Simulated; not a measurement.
# SiF₂ (triplet): correlated methods under varied settings at a displaced geometry (v2)

What do other methods and options give for SiF₂ (triplet) at this geometry, and how long do they take?

Computed with an electronic-structure code, Gaussian basis. Level: the settings change from run to run.

37 further runs of the same task are left out: 9 for a known fault of the program, 11 that didn't finish, 17 set aside as unsound or not needed. Runs told in other sessions of the task aren't counted.

### Step 1. The system

The geometry is a PBE0/def2-TZVP stationary point (not a proven minimum) with its atoms shifted at random (size 0.100 Å).

3 atoms, charge 0, spin multiplicity 3.

Atoms are counted from 1 here; the program's logs count them from 0.

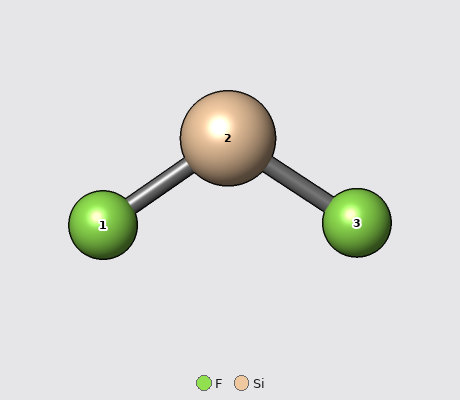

The structure; fluorine green, silicon light orange; atoms are numbered from 1 in the order of the file.

### Step 2. BCCD on UHF/6-31G

The input, in.yaml:

```yaml
crystal:
  periodic: [false, false, false]
  atoms:
    - {symbol: F, position_ang: [0.095445, -0.367925, 1.331598]}
    - {symbol: Si, position_ang: [-0.069429, 0.514033, 0.005685]}
    - {symbol: F, position_ang: [0.007192, -0.391975, -1.340002]}
basis:
  gaussian: {orbitals: 6-31G}
magnetization: {spin_polarized: true, initial_magnetization: 2}
correlation: {method: bccd, electrons: valence}
```

Started as:

```bash
> dft run in.yaml --threads 1 --pin off --events-out ev --progress --plain --max-ram 2393MiB
```

Standard output:

```text
Functional definition: HF
  name "HF"
  cite "Fock, Z. Phys. 61, 126 (1930) doi:10.1007/BF01340294"
  parent pbe
  exchange = exact_x
  correlation = 0
290 factors; integrals over basis functions are off by at most 1.5e-4 eV
mean field evaluation 1: about -13268.4467 eV, gradient 2.1e1 eV
mean field evaluation 2: about -13268.6294 eV, gradient 2.1e1 eV
mean field evaluation 4: about -13270.6860 eV, gradient 2.0e0 eV
mean field evaluation 8: about -13270.7883 eV, gradient 4.2e-1 eV
mean field evaluation 16: about -13270.7922 eV, gradient 2.3e-5 eV
mean field -13270.79218724 eV, -487.6926176149 hartree, gradient 1.8e-6 eV, S^2 2.003091; 0 other end points of the search recorded, 0 dependent functions left out
7 core orbitals not correlated: weight in the atoms' cores, before any rotation towards them, 1.000 or more for the frozen orbitals, at most 0.000 for the correlated occupied ones
reference -13270.79218724 eV, -487.6926176149 hartree; 10, 8 occupied and 14, 16 virtual orbitals, 290 factors
second order -7.48021863 eV of doubles, -0.00000000 eV of singles
cycle   1  -7.19897547 eV  change    2.8e-1 eV  update   8.3e-2
cycle   2  -7.41131799 eV  change   -2.1e-1 eV  update   2.7e-2
cycle   3  -7.46590938 eV  change   -5.5e-2 eV  update   1.6e-2
cycle   4  -7.45800393 eV  change    7.9e-3 eV  update   4.2e-3
cycle   5  -7.45407619 eV  change    3.9e-3 eV  update   2.0e-3
cycle   6  -7.45426377 eV  change   -1.9e-4 eV  update   7.4e-4
cycle   7  -7.45435666 eV  change   -9.3e-5 eV  update   3.4e-4
cycle   8  -7.45443037 eV  change   -7.4e-5 eV  update   1.1e-4
cycle   9  -7.45448573 eV  change   -5.5e-5 eV  update   4.6e-5
cycle  10  -7.45448221 eV  change    3.5e-6 eV  update   1.6e-5
Total energy: -13278.24666944 eV, -487.9665647832 hartree
```

Run time: 0.84 s. Hardware: 1 thread of Arm Neoverse V1, shared host.

From the report: ⟨S²⟩ of the determinant 2.003 (pure triplet: 2.00); correlation -7.4545 eV; largest double amplitude 0.02.

### Step 3. CISD/cc-pVDZ

The input, in.yaml:

```yaml
crystal:
  periodic: [false, false, false]
  atoms:
    - {symbol: F, position_ang: [0.095445, -0.367925, 1.331598]}
    - {symbol: Si, position_ang: [-0.069429, 0.514033, 0.005685]}
    - {symbol: F, position_ang: [0.007192, -0.391975, -1.340002]}
basis:
  gaussian: {orbitals: cc-pVDZ}
magnetization: {spin_polarized: false, initial_magnetization: 2}
hamiltonian: {pseudopotentials: {relativity: scalar}}
correlation: {active_space: {ras: {orbitals: [8, 2, 29], electrons: 18, max_holes: 2, max_particles: 2}, fixed_orbitals: true}}
```

Launched as before.

Standard output:

```text
Functional definition: HF
  name "HF"
  cite "Fock, Z. Phys. 61, 126 (1930) doi:10.1007/BF01340294"
  parent pbe
  exchange = exact_x
  correlation = 0
443 factors; integrals over basis functions are off by at most 6.0e-4 eV
mean field evaluation 1: about -13290.6434 eV, gradient 3.0e1 eV
mean field evaluation 2: about -13290.6989 eV, gradient 3.0e1 eV
mean field evaluation 4: about -13293.0104 eV, gradient 2.3e0 eV
mean field evaluation 8: about -13293.0601 eV, gradient 1.6e-1 eV
mean field evaluation 16: about -13293.0602 eV, gradient 1.6e-6 eV
mean field -13293.06021967 eV, -488.5109527132 hartree, gradient 1.6e-6 eV, S^2 2.000000; 0 other end points of the search recorded, 0 dependent functions left out
reference -13293.06021967 eV, -488.5109527132 hartree; 17, 15 occupied and 29, 31 virtual orbitals, 443 factors
state -13304.04269788 eV, -488.9145513432 hartree
Total energy: -13304.04269788 eV, -488.9145513432 hartree
Relativity: scalar
```

It took 16 s on 1 thread of Arm Neoverse V1, shared host.

From the report: 230,824 determinants.

### Step 4. CASSCF(18,10)/cc-pVDZ

The input, in.yaml:

```yaml
crystal:
  periodic: [false, false, false]
  atoms:
    - {symbol: F, position_ang: [0.095445, -0.367925, 1.331598]}
    - {symbol: Si, position_ang: [-0.069429, 0.514033, 0.005685]}
    - {symbol: F, position_ang: [0.007192, -0.391975, -1.340002]}
basis:
  gaussian: {orbitals: cc-pVDZ}
magnetization: {spin_polarized: false, initial_magnetization: 2}
correlation: {active_space: {window: {electrons: 18, orbitals: 10}, states: [{multiplicity: 3, weights: [0.5, 0.5, 1, 1]}], root: 2}}
```

Launched as before.

Standard output (excerpt; [...] marks lines left out):

```text
Functional definition: HF
  name "HF"
  cite "Fock, Z. Phys. 61, 126 (1930) doi:10.1007/BF01340294"
  parent pbe
[...]
801 factors; integrals over basis functions are off by at most 1.1e-7 eV
[...]
mean field -13273.91391546 eV, -487.8073390112 hartree, gradient 1.9e-6 eV, S^2 2.000000; 0 other end points of the search recorded, 0 dependent functions left out
reference -13273.91391546 eV, -487.8073390112 hartree; 17, 15 occupied and 29, 31 virtual orbitals, 801 factors
state -13271.79264576 eV, -487.7293837873 hartree
state -13267.91810837 eV, -487.5869971648 hartree
state -13267.75870213 eV, -487.5811390934 hartree
state -13265.42724389 eV, -487.4954595834 hartree
[...]
Total energy: -13267.75870213 eV, -487.5811390934 hartree
```

Run time: 14 s. Hardware: 1 thread of Arm Neoverse V1, shared host.

From the report: 100 determinants; active occupations (of the averaged states) 2.00, 2.00, 2.00, 2.00, 2.00, 1.81, 1.81, 1.69, 1.67, 1.03.

### Step 5. CCSD(T) on UHF/6-31++G**

The input, in.yaml:

```yaml
crystal:
  periodic: [false, false, false]
  atoms:
    - {symbol: F, position_ang: [0.095445, -0.367925, 1.331598]}
    - {symbol: Si, position_ang: [-0.069429, 0.514033, 0.005685]}
    - {symbol: F, position_ang: [0.007192, -0.391975, -1.340002]}
basis:
  gaussian: {orbitals: "6-31++G**"}
magnetization: {spin_polarized: true, initial_magnetization: 2}
correlation: {method: ccsd_t, electrons: outside_noble_gas}
output: {forces: true}
```

Launched as before.

Standard output (excerpt; [...] marks lines left out):

```text
Functional definition: HF
  name "HF"
  cite "Fock, Z. Phys. 61, 126 (1930) doi:10.1007/BF01340294"
  parent pbe
[...]
490 factors; integrals over basis functions are off by at most 1.1e-3 eV
[...]
mean field -13274.07718558 eV, -487.8133390774 hartree, gradient 3.1e-6 eV, S^2 2.002628; 0 other end points of the search recorded, 0 dependent functions left out
7 core orbitals not correlated: weight in the atoms' cores, before any rotation towards them, 1.000 or more for the frozen orbitals, at most 0.000 for the correlated occupied ones
reference -13274.07718558 eV, -487.8133390774 hartree; 10, 8 occupied and 44, 46 virtual orbitals, 490 factors
second order -11.10339349 eV of doubles, -0.00000000 eV of singles
cycle   1  -10.84519548 eV  change    2.6e-1 eV  update   9.9e-2
[...]
cycle  13  -11.21891019 eV  change   -3.8e-7 eV  update   9.5e-7
perturbative correction -0.24632462 eV, -0.0090522628 hartree
[...]
Total energy: -13285.54242039 eV, -488.2346786853 hartree
Atom 0 at     0.095445    -0.367925     1.331598 Å, force     0.096372    -0.492779     0.864941 eV/Å
Atom 1 at    -0.069429     0.514033     0.005685 Å, force    -0.097825     0.558892    -0.645928 eV/Å
Atom 2 at     0.007192    -0.391975    -1.340002 Å, force     0.001453    -0.066113    -0.219014 eV/Å
Dipole moment:    -0.050865     0.380923     0.021292 e Å
```

Wall time 19 s (1 thread of Arm Neoverse V1, shared host); peak memory 0.27 GiB.

From the report: ⟨S²⟩ of the determinant 2.003 (pure triplet: 2.00); correlation -11.4652 eV; T1 0.018; largest double amplitude 0.02.

### Step 6. The runs in one table

| level | correlated | functions | energy (eV) | time |
| --- | --- | --- | --- | --- |
| BCCD on UHF/6-31G | valence | 31 | -13278.2467 | 0.84 s |
| CISD/cc-pVDZ (relativity set) | valence | 46 | -13304.0427 | 16 s |
| CASSCF(18,10)/cc-pVDZ (excited root 2 of an average) |  | 46 | -13267.7587 | 14 s |
| CCSD(T) on UHF/6-31++G** | outside noble gas | 61 | -13285.5424 | 19 s |

### Step 7. What came out

| quantity | value |
| --- | --- |
| runs | 4 |
| quickest | BCCD on UHF/6-31G, 0.84 s |
| slowest | CCSD(T) on UHF/6-31++G**, 19 s |

In words: Total energies in different bases, with other cores or another treatment of relativity can't be set against each other. CCSD(T) on UHF/6-31++G** took 23 times as long as BCCD on UHF/6-31G; the jobs differ in more than the method.
